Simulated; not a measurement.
**Geometry relaxation of Ta₃N₅ (part 1 of 3)**

The run: geometry relaxation of Ta₃N₅ (Cmcm, 16 atoms in the cell). Method and program: DFT, PBE, plane-wave PAW, default files, scalar-relativistic, frozen cores, no spin polarisation.

The structure derives from an entry of the Crystallography Open Database. It belongs to a series of runs on one base structure; here: ions relaxed at fixed cell. Figures and captions count atoms from 1; the log counts them from 0 in places.

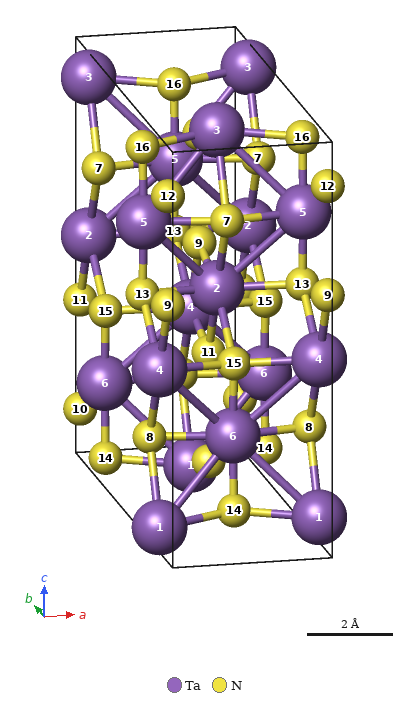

*The structure as given in the input (ball-and-stick view of the cell 2 times as large as that of the calculation, set on its symmetry axes, seen slightly off an axis; atoms are numbered from 1 in the order of the input).*

The input
```yaml
crystal:
  lattice:
    - [1.9465, -5.132, 0.0]
    - [1.9465, 5.132, 0.0]
    - [0.0, 0.0, 10.264]
  atoms:
    - { symbol: Ta, position: [0.86571, 0.13429, 0.0601] }
    - { symbol: Ta, position: [0.13429, 0.86571, 0.5601] }
    - { symbol: Ta, position: [0.13429, 0.86571, 0.9399] }
    - { symbol: Ta, position: [0.86571, 0.13429, 0.4399] }
    - { symbol: Ta, position: [0.70243, 0.29757, 0.75] }
    - { symbol: Ta, position: [0.29757, 0.70243, 0.25] }
    - { symbol: "N", position: [0.2373, 0.7627, 0.75] }
    - { symbol: "N", position: [0.7627, 0.2373, 0.25] }
    - { symbol: "N", position: [0.953, 0.047, 0.6188] }
    - { symbol: "N", position: [0.047, 0.953, 0.1188] }
    - { symbol: "N", position: [0.047, 0.953, 0.3812] }
    - { symbol: "N", position: [0.953, 0.047, 0.8812] }
    - { symbol: "N", position: [0.6903, 0.3097, 0.5732] }
    - { symbol: "N", position: [0.3097, 0.6903, 0.0732] }
    - { symbol: "N", position: [0.3097, 0.6903, 0.4268] }
    - { symbol: "N", position: [0.6903, 0.3097, 0.9268] }
kpoints:
  mp_grid: { grid: [9, 9, 4] }
scf:
  occupations: { method: fermi_dirac, width: 0.05 }
hamiltonian:
  xc: pbe
  pseudopotentials: { kind: paw, frozen_core: stored }
output:
  forces: true
  stress: true
  populations: true
  efg: { quadrupole_moments_barn: { Ta: 3.17, "N": 0.02044 } }
  write_density: true
  write_potential: true
  elf: true
  volumetric_format: npy
relax:
  f_tol: 0.02
  max_steps: 60
```

Run on 1 thread of AMD EPYC (Zen 4), 64 GiB of memory available, shared host.

Launch command:
```bash
dft run input.yaml --threads 1 --pin off --max-ram 3072MiB --backend cpu --events-out ev --progress --plain --runs-dir out
```

Log
```
Warning: output.stress: scf.convergence.dr2_threshold = 1e-7 eV (the SCF's general default) is looser than the 1.6e-9 eV advised for a printed stress (1e-10 eV for each atom of the cell: 16). What an SCF threshold leaves in a stress goes as its square root, and in the free energy as the threshold itself, and one threshold admits the most on a small cell: of the crystals measured, under no hybrid functional and no lock of the moments, on runs that ended without the residual-converged pass, on stresses that held no estimate of that error, the worst erred by over 100 MPa in a component at 1e-7 eV an atom and by under 5 at 1e-10. Every solve of this run answers to scf.convergence.dr2_threshold, and the tensor of one is reported: a single SCF on the reported geometry and on this run's grids (its basis.xc_grid and basis.ecutrho_ratio typed), with scf.convergence.dr2_threshold at 1.6e-9 eV or tighter, prints it and tightens no other solve. Else set scf.convergence.dr2_threshold to 1.6e-9 eV or tighter. The threshold is an SCF's pass mark: one that does not reach it within its budget of iterations ends unconverged, or closes short of it on a stop that the run arms, and scf.convergence.dr2_threshold's page says what that costs each kind of run
Ta: output.efg is read without spin–orbit coupling, which moves field gradients at and beside such atoms by some per cent and up to a factor of two; PAW files take it under magnetization.noncollinear and magnetization.spin_orbit
Engine: dft, x86_64-unknown-linux-gnu
Pseudopotentials: kind: paw
Pseudopotential: Ta, paw, valence charge 13, recommended cutoff 420 eV (normal), Ta.paw
Pseudopotential: N, paw, valence charge 5, recommended cutoff 420 eV (normal), N.paw
Functional definition: PBE
  parameter kappa = 0.804
  parameter beta = 0.06672455060314922
  exchange = pbe_x(kappa = kappa, mu = beta*pi^2/3)
  correlation = pbe_c(beta = beta)
Crystal: 16 atoms, lattice volume = 205.063 Å³
Basis set: ecut = 420 eV, 4005 PW (Γ), exchange–correlation on 80×80×144 points (8 copies of the dense FFT grid, shifted against one another)
Bands: 80, of which v1, the nominal top of the filled ones, is band 64 counted from 1 (63 counted from 0)
Symmetry: 8 space group operations
Space group: Cmcm (ITA 63), of the structure as read, at distance tolerance 5.9e-5 Å
k-points: 75 of 324
Non-local potential: Ta, projectors of the file, l = 0: 3, l = 1: 2, l = 2: 2, l = 3: 1
Non-local potential: N, projectors of the file, l = 0: 2, l = 1: 2, l = 2: 1
PAW form: soft (Blöchl's): semilocal exchange-correlation on the pseudo side does not see the compensation charge
PAW one-centre angular grid: Ta, 590 points (default); XC on 64 Gauss nodes
PAW one-centre angular grid: N, 110 points (default); XC on 64 Gauss nodes
Initial density: superposition of atomic densities (neutral atoms: chi_scale 0, normalization atom), corrected by the library's trained network
Initial wavefunctions: pseudopotential atomic-orbital guess
Functional: x = pbe(κ = 0.804, μ = 0.2195149727645171), c = pbe(β = 0.06672455060314922)
SCF iter   1: F=—  HF=-63436.884533 eV  |F-HF|=—  |Δ(HF+E_count)|=         —  Δρ=9.32e-3  dr2=2.27e-1  ethr=1.77e-3  ⟨swp⟩=6.9  Hψ=23328  notcnv=0  defer=163
preconditioner: auto → LDOS  [metal: Δε(μ)=0.013 eV  Ē_g=9.101 eV  σ=0.050 eV  W_gap=0.07  n_scr=64 (ndim 8)  ℏωp=23.2 eV  f_vac=0.059  D(μ)=3.48/eV (n_scr^D=18)  β→1.0]
SCF iter   2: F=—  HF=-63436.879363 eV  |F-HF|=—  |Δ(HF+E_count)|=   5.17e-3  Δρ=6.66e-3  dr2=1.58e-1  ethr=1.77e-4  ⟨swp⟩=3.0  Hψ=10843  notcnv=0  defer=642
SCF iter   3: F=—  HF=-63436.852239 eV  |F-HF|=—  |Δ(HF+E_count)|=   2.71e-2  Δρ=1.36e-3  dr2=5.68e-3  ethr=1.24e-4  ⟨swp⟩=2.3  Hψ=8777  notcnv=0  defer=642
SCF iter   4: F=—  HF=-63436.851530 eV  |F-HF|=—  |Δ(HF+E_count)|=   7.09e-4  Δρ=3.08e-4  dr2=1.83e-4  ethr=4.44e-6  ⟨swp⟩=2.1  Hψ=9204  notcnv=0  defer=627
SCF iter   5: F=—  HF=-63436.851529 eV  |F-HF|=—  |Δ(HF+E_count)|=   8.72e-7  Δρ=1.00e-4  dr2=1.70e-5  ethr=1.43e-7  ⟨swp⟩=2.0  Hψ=8377  notcnv=0  defer=627
SCF iter   6: F=-63436.851530 eV  HF=-63436.851531 eV  |F-HF|=8.65e-7  |Δ(HF+E_count)|=   2.01e-6  Δρ=3.39e-5  dr2=2.24e-6  ethr=7.81e-9  ⟨swp⟩=11.0  Hψ=47725  notcnv=0
SCF 1 converged in 6 iterations: F = -63436.851530 eV  dr2 = 2.24e-6
  Residual-converged pass: ⟨swp⟩=1.0  Hψ=6301  notcnv=0  max |occ|·‖R‖ = 7.0e-9 eV (tolerance 1.0e-8 eV)  dr2=2.24e-6  dr2_onsite=5.43e-8  max |Δocc| = 1.0e-10
  greatest PAW one-centre occupation: 1.000 electrons in one spin orbital (limit 2), on the Ta atom at site 3 (counted from 0), in its partial waves of l = 0
relax step   1: F+E_penalty+E_count = -63436.85153013 eV  Δ(F+E_penalty+E_count) = +0.000e0 eV  max|allowed force component| = 5.842e0 eV/Å  Δτ_max = 0.0000 Å  (6 SCF iters, dr2 threshold 1.00e-5 eV, accepted)
Initial density: handed on by an earlier stage of this run
Initial wavefunctions: those handed on with the density
iter 1 solved again at ethr=2.06e-3 eV; its pass at ethr=3.10e-3 eV (dr2=2.64e0 eV) is discarded
SCF iter   1: F=—  HF=-63443.090885 eV  |F-HF|=—  |Δ(HF+E_count)|=         —  Δρ=3.33e-2  dr2=2.63e0  ethr=2.06e-3  ⟨swp⟩=1.0  Hψ=26215  notcnv=0  defer=416
preconditioner: auto → LDOS  [metal: Δε(μ)=0.019 eV  Ē_g=9.310 eV  σ=0.050 eV  W_gap=0.10  n_scr=64 (ndim 8)  ℏωp=23.2 eV  f_vac=0.054  D(μ)=0.64/eV (n_scr^D=2)  β→1.0]
SCF iter   2: F=—  HF=-63444.678312 eV  |F-HF|=—  |Δ(HF+E_count)|=    1.59e0  Δρ=5.63e-2  dr2=1.32e1  ethr=2.05e-3  ⟨swp⟩=4.1  Hψ=17195  notcnv=0  defer=628  recentre
SCF iter   3: F=—  HF=-63442.557589 eV  |F-HF|=—  |Δ(HF+E_count)|=    2.12e0  Δρ=1.29e-2  dr2=3.78e-1  ethr=2.05e-3  ⟨swp⟩=3.3  Hψ=12350  notcnv=0  defer=572
SCF iter   4: F=—  HF=-63442.498608 eV  |F-HF|=—  |Δ(HF+E_count)|=   5.90e-2  Δρ=2.32e-3  dr2=1.08e-2  ethr=2.95e-4  ⟨swp⟩=2.5  Hψ=8453  notcnv=0  defer=587
SCF iter   5: F=—  HF=-63442.496639 eV  |F-HF|=—  |Δ(HF+E_count)|=   1.97e-3  Δρ=7.11e-4  dr2=1.00e-3  ethr=8.40e-6  ⟨swp⟩=2.0  Hψ=8921  notcnv=0  defer=587
SCF iter   6: F=—  HF=-63442.496627 eV  |F-HF|=—  |Δ(HF+E_count)|=   1.20e-5  Δρ=1.52e-4  dr2=3.73e-5  ethr=7.81e-8  ⟨swp⟩=10.7  Hψ=54075  notcnv=0
SCF iter   7: F=-63442.496630 eV  HF=-63442.496630 eV  |F-HF|=3.52e-7  |Δ(HF+E_count)|=   2.98e-6  Δρ=4.98e-5  dr2=3.56e-6  ethr=2.92e-8  ⟨swp⟩=11.2  Hψ=54294  notcnv=0
SCF 2 converged in 7 iterations: F = -63442.496630 eV  dr2 = 3.56e-6
  greatest PAW one-centre occupation: 1.000 electrons in one spin orbital (limit 2), on the Ta atom at site 2 (counted from 0), in its partial waves of l = 0
relax step   2: F+E_penalty+E_count = -63442.49663000 eV  Δ(F+E_penalty+E_count) = -5.645e0 eV  max|allowed force component| = 6.140e0 eV/Å  Δτ_max = 0.1951 Å  (7 SCF iters, dr2 threshold 1.00e-4 eV, accepted)
iter 1 solved again at ethr=4.83e-4 eV; its pass at ethr=3.10e-3 eV (dr2=6.19e-1 eV) is discarded
SCF iter   1: F=—  HF=-63445.213317 eV  |F-HF|=—  |Δ(HF+E_count)|=         —  Δρ=1.99e-2  dr2=6.34e-1  ethr=4.83e-4  ⟨swp⟩=1.4  Hψ=21185  notcnv=0  defer=627
preconditioner: auto → Resta (q_TF=auto, 2.522 Å⁻¹)  ε∞=7.1  [insulator: Δε(μ)=0.928 eV  Ē_g=9.355 eV  σ=0.050 eV  W_gap=1.00  n_scr=64 (ndim 8)  ℏωp=23.2 eV  f_vac=0.057  D(μ)=0.00/eV (n_scr^D=0)  ε∞_Penn≈7.1]
SCF iter   2: F=—  HF=-63445.078848 eV  |F-HF|=—  |Δ(HF+E_count)|=   1.34e-1  Δρ=9.05e-3  dr2=1.13e-1  ethr=4.83e-4  ⟨swp⟩=2.9  Hψ=9983  notcnv=0  defer=627
SCF iter   3: F=—  HF=-63445.060789 eV  |F-HF|=—  |Δ(HF+E_count)|=   1.81e-2  Δρ=3.93e-3  dr2=2.67e-2  ethr=8.84e-5  ⟨swp⟩=2.0  Hψ=10216  notcnv=0  defer=646
SCF iter   4: F=—  HF=-63445.059207 eV  |F-HF|=—  |Δ(HF+E_count)|=   1.58e-3  Δρ=8.28e-4  dr2=1.20e-3  ethr=2.09e-5  ⟨swp⟩=2.0  Hψ=9101  notcnv=0  defer=667
SCF iter   5: F=—  HF=-63445.060343 eV  |F-HF|=—  |Δ(HF+E_count)|=   1.14e-3  Δρ=3.20e-4  dr2=2.78e-4  ethr=9.34e-7  ⟨swp⟩=2.0  Hψ=9742  notcnv=0  defer=664
SCF iter   6: F=—  HF=-63445.060433 eV  |F-HF|=—  |Δ(HF+E_count)|=   8.93e-5  Δρ=1.37e-4  dr2=5.73e-5  ethr=7.81e-8  ⟨swp⟩=10.2  Hψ=51865  notcnv=0
SCF iter   7: F=-63445.060463 eV  HF=-63445.060458 eV  |F-HF|=5.12e-6  |Δ(HF+E_count)|=   2.58e-5  Δρ=3.76e-5  dr2=4.83e-6  ethr=4.48e-8  ⟨swp⟩=11.7  Hψ=55845  notcnv=0
SCF 3 converged in 7 iterations: F = -63445.060463 eV  dr2 = 4.83e-6
relax step   3: F+E_penalty+E_count = -63445.06046347 eV  Δ(F+E_penalty+E_count) = -2.564e0 eV  max|allowed force component| = 6.081e0 eV/Å  Δτ_max = 0.1952 Å  (7 SCF iters, dr2 threshold 1.00e-4 eV, accepted)
iter 1 solved again at ethr=3.25e-4 eV; its pass at ethr=3.10e-3 eV (dr2=4.17e-1 eV) is discarded
SCF iter   1: F=—  HF=-63447.460447 eV  |F-HF|=—  |Δ(HF+E_count)|=         —  Δρ=1.73e-2  dr2=4.33e-1  ethr=3.25e-4  ⟨swp⟩=1.6  Hψ=21593  notcnv=0  defer=580
preconditioner: auto → Resta (q_TF=auto, 2.522 Å⁻¹)  ε∞=7.1  [insulator: Δε(μ)=1.362 eV  Ē_g=9.425 eV  σ=0.050 eV  W_gap=1.00  n_scr=64 (ndim 8)  ℏωp=23.2 eV  f_vac=0.062  D(μ)=0.00/eV (n_scr^D=0)  ε∞_Penn≈7.1]
SCF iter   2: F=—  HF=-63447.382422 eV  |F-HF|=—  |Δ(HF+E_count)|=   7.80e-2  Δρ=8.02e-3  dr2=6.80e-2  ethr=3.25e-4  ⟨swp⟩=3.0  Hψ=10003  notcnv=0  defer=580
SCF iter   3: F=—  HF=-63447.375997 eV  |F-HF|=—  |Δ(HF+E_count)|=   6.42e-3  Δρ=3.47e-3  dr2=1.43e-2  ethr=5.31e-5  ⟨swp⟩=2.0  Hψ=10572  notcnv=0  defer=583
SCF iter   4: F=—  HF=-63447.378058 eV  |F-HF|=—  |Δ(HF+E_count)|=   2.06e-3  Δρ=6.83e-4  dr2=1.16e-3  ethr=1.11e-5  ⟨swp⟩=2.0  Hψ=10291  notcnv=0  defer=591
SCF iter   5: F=—  HF=-63447.379078 eV  |F-HF|=—  |Δ(HF+E_count)|=   1.02e-3  Δρ=4.11e-4  dr2=4.04e-4  ethr=9.03e-7  ⟨swp⟩=2.0  Hψ=9629  notcnv=0  defer=591
SCF iter   6: F=—  HF=-63447.379117 eV  |F-HF|=—  |Δ(HF+E_count)|=   3.86e-5  Δρ=1.24e-4  dr2=4.33e-5  ethr=7.81e-8  ⟨swp⟩=10.2  Hψ=52099  notcnv=0
SCF iter   7: F=-63447.379156 eV  HF=-63447.379152 eV  |F-HF|=3.92e-6  |Δ(HF+E_count)|=   3.57e-5  Δρ=3.52e-5  dr2=4.47e-6  ethr=3.38e-8  ⟨swp⟩=11.7  Hψ=54619  notcnv=0
SCF 4 converged in 7 iterations: F = -63447.379156 eV  dr2 = 4.47e-6
relax step   4: F+E_penalty+E_count = -63447.37915616 eV  Δ(F+E_penalty+E_count) = -2.319e0 eV  max|allowed force component| = 4.447e0 eV/Å  Δτ_max = 0.1956 Å  (7 SCF iters, dr2 threshold 1.00e-4 eV, accepted)
iter 1 solved again at ethr=3.85e-4 eV; its pass at ethr=3.10e-3 eV (dr2=4.92e-1 eV) is discarded
SCF iter   1: F=—  HF=-63449.294810 eV  |F-HF|=—  |Δ(HF+E_count)|=         —  Δρ=1.74e-2  dr2=5.09e-1  ethr=3.85e-4  ⟨swp⟩=1.6  Hψ=21242  notcnv=0  defer=608
preconditioner: auto → Resta (q_TF=auto, 2.522 Å⁻¹)  ε∞=7.1  [insulator: Δε(μ)=1.506 eV  Ē_g=9.418 eV  σ=0.050 eV  W_gap=1.00  n_scr=64 (ndim 8)  ℏωp=23.2 eV  f_vac=0.064  D(μ)=0.00/eV (n_scr^D=0)  ε∞_Penn≈7.1]
SCF iter   2: F=—  HF=-63449.206309 eV  |F-HF|=—  |Δ(HF+E_count)|=   8.85e-2  Δρ=8.15e-3  dr2=7.35e-2  ethr=3.85e-4  ⟨swp⟩=2.7  Hψ=8355  notcnv=0  defer=608
SCF iter   3: F=—  HF=-63449.198732 eV  |F-HF|=—  |Δ(HF+E_count)|=   7.58e-3  Δρ=3.50e-3  dr2=1.49e-2  ethr=5.75e-5  ⟨swp⟩=2.0  Hψ=9511  notcnv=0  defer=628
SCF iter   4: F=—  HF=-63449.199950 eV  |F-HF|=—  |Δ(HF+E_count)|=   1.22e-3  Δρ=6.76e-4  dr2=1.03e-3  ethr=1.16e-5  ⟨swp⟩=2.0  Hψ=9578  notcnv=0  defer=637
SCF iter   5: F=—  HF=-63449.200617 eV  |F-HF|=—  |Δ(HF+E_count)|=   6.68e-4  Δρ=2.69e-4  dr2=2.03e-4  ethr=8.01e-7  ⟨swp⟩=2.0  Hψ=9537  notcnv=0  defer=637
SCF iter   6: F=—  HF=-63449.200714 eV  |F-HF|=—  |Δ(HF+E_count)|=   9.69e-5  Δρ=1.72e-4  dr2=7.38e-5  ethr=7.81e-8  ⟨swp⟩=10.2  Hψ=51893  notcnv=0
SCF iter   7: F=-63449.200729 eV  HF=-63449.200723 eV  |F-HF|=5.43e-6  |Δ(HF+E_count)|=   9.07e-6  Δρ=4.89e-5  dr2=6.78e-6  ethr=5.77e-8  ⟨swp⟩=11.9  Hψ=55191  notcnv=0
SCF 5 converged in 7 iterations: F = -63449.200729 eV  dr2 = 6.78e-6
relax step   5: F+E_penalty+E_count = -63449.20072878 eV  Δ(F+E_penalty+E_count) = -1.822e0 eV  max|allowed force component| = 2.000e0 eV/Å  Δτ_max = 0.1941 Å  (7 SCF iters, dr2 threshold 1.00e-4 eV, accepted)
iter 1 solved again at ethr=6.82e-4 eV; its pass at ethr=3.10e-3 eV (dr2=8.73e-1 eV) is discarded
SCF iter   1: F=—  HF=-63450.342940 eV  |F-HF|=—  |Δ(HF+E_count)|=         —  Δρ=2.14e-2  dr2=8.91e-1  ethr=6.82e-4  ⟨swp⟩=1.3  Hψ=22257  notcnv=0  defer=611
preconditioner: auto → Resta (q_TF=auto, 2.522 Å⁻¹)  ε∞=7.2  [insulator: Δε(μ)=1.507 eV  Ē_g=9.348 eV  σ=0.050 eV  W_gap=1.00  n_scr=64 (ndim 8)  ℏωp=23.2 eV  f_vac=0.064  D(μ)=0.00/eV (n_scr^D=0)  ε∞_Penn≈7.2]
SCF iter   2: F=—  HF=-63450.186355 eV  |F-HF|=—  |Δ(HF+E_count)|=   1.57e-1  Δρ=1.06e-2  dr2=1.35e-1  ethr=6.82e-4  ⟨swp⟩=2.6  Hψ=8017  notcnv=0  defer=611
SCF iter   3: F=—  HF=-63450.170823 eV  |F-HF|=—  |Δ(HF+E_count)|=   1.55e-2  Δρ=3.74e-3  dr2=2.19e-2  ethr=1.06e-4  ⟨swp⟩=2.1  Hψ=8487  notcnv=0  defer=636
SCF iter   4: F=—  HF=-63450.169611 eV  |F-HF|=—  |Δ(HF+E_count)|=   1.21e-3  Δρ=1.07e-3  dr2=1.64e-3  ethr=1.71e-5  ⟨swp⟩=2.0  Hψ=8632  notcnv=0  defer=654
SCF iter   5: F=—  HF=-63450.170195 eV  |F-HF|=—  |Δ(HF+E_count)|=   5.85e-4  Δρ=2.71e-4  dr2=1.52e-4  ethr=1.29e-6  ⟨swp⟩=2.0  Hψ=7989  notcnv=0  defer=654
SCF iter   6: F=—  HF=-63450.170315 eV  |F-HF|=—  |Δ(HF+E_count)|=   1.20e-4  Δρ=1.46e-4  dr2=4.96e-5  ethr=1.19e-7  ⟨swp⟩=2.0  Hψ=9251  notcnv=0  defer=654
SCF iter   7: F=-63450.170321 eV  HF=-63450.170317 eV  |F-HF|=4.31e-6  |Δ(HF+E_count)|=   1.39e-6  Δρ=4.62e-5  dr2=5.84e-6  ethr=3.88e-8  ⟨swp⟩=11.7  Hψ=53687  notcnv=0
SCF 6 converged in 7 iterations: F = -63450.170321 eV  dr2 = 5.84e-6
  greatest PAW one-centre occupation: 0.999 electrons in one spin orbital (limit 2), on the Ta atom at site 3 (counted from 0), in its partial waves of l = 0
relax step   6: F+E_penalty+E_count = -63450.17032105 eV  Δ(F+E_penalty+E_count) = -9.696e-1 eV  max|allowed force component| = 4.356e-1 eV/Å  Δτ_max = 0.2000 Å  (7 SCF iters, dr2 threshold 1.00e-4 eV, accepted)
SCF iter   1: F=—  HF=-63450.226433 eV  |F-HF|=—  |Δ(HF+E_count)|=         —  Δρ=6.87e-3  dr2=6.13e-2  ethr=5.80e-4  ⟨swp⟩=4.3  Hψ=12540  notcnv=0  defer=658
preconditioner: auto → Resta (q_TF=auto, 2.522 Å⁻¹)  ε∞=7.2  [insulator: Δε(μ)=1.258 eV  Ē_g=9.285 eV  σ=0.050 eV  W_gap=1.00  n_scr=64 (ndim 8)  ℏωp=23.2 eV  f_vac=0.063  D(μ)=0.00/eV (n_scr^D=0)  ε∞_Penn≈7.2]
SCF iter   2: F=—  HF=-63450.212038 eV  |F-HF|=—  |Δ(HF+E_count)|=   1.44e-2  Δρ=3.45e-3  dr2=1.48e-2  ethr=4.79e-5  ⟨swp⟩=2.3  Hψ=9097  notcnv=0  defer=658
SCF iter   3: F=—  HF=-63450.208530 eV  |F-HF|=—  |Δ(HF+E_count)|=   3.51e-3  Δρ=1.06e-3  dr2=2.55e-3  ethr=1.16e-5  ⟨swp⟩=2.0  Hψ=8287  notcnv=0  defer=658
SCF iter   4: F=—  HF=-63450.208012 eV  |F-HF|=—  |Δ(HF+E_count)|=   5.18e-4  Δρ=2.96e-4  dr2=1.49e-4  ethr=1.99e-6  ⟨swp⟩=2.0  Hψ=8015  notcnv=0  defer=658
SCF iter   5: F=—  HF=-63450.208050 eV  |F-HF|=—  |Δ(HF+E_count)|=   3.79e-5  Δρ=8.69e-5  dr2=1.82e-5  ethr=1.16e-7  ⟨swp⟩=2.3  Hψ=8358  notcnv=0  defer=658
SCF iter   6: F=-63450.208052 eV  HF=-63450.208052 eV  |F-HF|=2.59e-7  |Δ(HF+E_count)|=   1.83e-6  Δρ=3.97e-5  dr2=3.61e-6  ethr=9.26e-9  ⟨swp⟩=11.2  Hψ=52561  notcnv=0
SCF 7 converged in 6 iterations: F = -63450.208052 eV  dr2 = 3.61e-6
  Residual-converged pass: ⟨swp⟩=1.0  Hψ=6300  notcnv=0  max |occ|·‖R‖ = 7.1e-9 eV (tolerance 1.0e-8 eV)  dr2=3.61e-6  dr2_onsite=1.45e-7  max |Δocc| = 1.6e-18
relax step   7: F+E_penalty+E_count = -63450.20805182 eV  Δ(F+E_penalty+E_count) = -3.773e-2 eV  max|allowed force component| = 2.258e-1 eV/Å  Δτ_max = 0.0453 Å  (6 SCF iters, dr2 threshold 1.19e-5 eV, accepted)
SCF iter   1: F=—  HF=-63450.223288 eV  |F-HF|=—  |Δ(HF+E_count)|=         —  Δρ=1.96e-3  dr2=6.20e-3  ethr=4.66e-5  ⟨swp⟩=3.1  Hψ=11335  notcnv=0  defer=669
preconditioner: auto → Resta (q_TF=auto, 2.522 Å⁻¹)  ε∞=7.3  [insulator: Δε(μ)=1.282 eV  Ē_g=9.276 eV  σ=0.050 eV  W_gap=1.00  n_scr=64 (ndim 8)  ℏωp=23.2 eV  f_vac=0.062  D(μ)=0.00/eV (n_scr^D=0)  ε∞_Penn≈7.3]
SCF iter   2: F=—  HF=-63450.221893 eV  |F-HF|=—  |Δ(HF+E_count)|=   1.40e-3  Δρ=1.01e-3  dr2=1.53e-3  ethr=4.84e-6  ⟨swp⟩=1.4  Hψ=7474  notcnv=0  defer=669
SCF iter   3: F=—  HF=-63450.221375 eV  |F-HF|=—  |Δ(HF+E_count)|=   5.17e-4  Δρ=2.21e-4  dr2=9.61e-5  ethr=1.20e-6  ⟨swp⟩=2.0  Hψ=8095  notcnv=0  defer=669
SCF iter   4: F=—  HF=-63450.221367 eV  |F-HF|=—  |Δ(HF+E_count)|=   8.54e-6  Δρ=8.56e-5  dr2=1.65e-5  ethr=7.51e-8  ⟨swp⟩=2.0  Hψ=8331  notcnv=0  defer=669
SCF iter   5: F=-63450.221367 eV  HF=-63450.221367 eV  |F-HF|=2.73e-7  |Δ(HF+E_count)|=   2.40e-7  Δρ=2.74e-5  dr2=1.97e-6  ethr=2.49e-9  ⟨swp⟩=11.0  Hψ=46372  notcnv=0
SCF 8 converged in 5 iterations: F = -63450.221367 eV  dr2 = 1.97e-6
```

Timing: the run behind this (16 atoms in its input) needed 6.6 min of wall time on one thread of AMD EPYC 9R14 (Zen 4). The machine was shared with other jobs. The program was a development build.
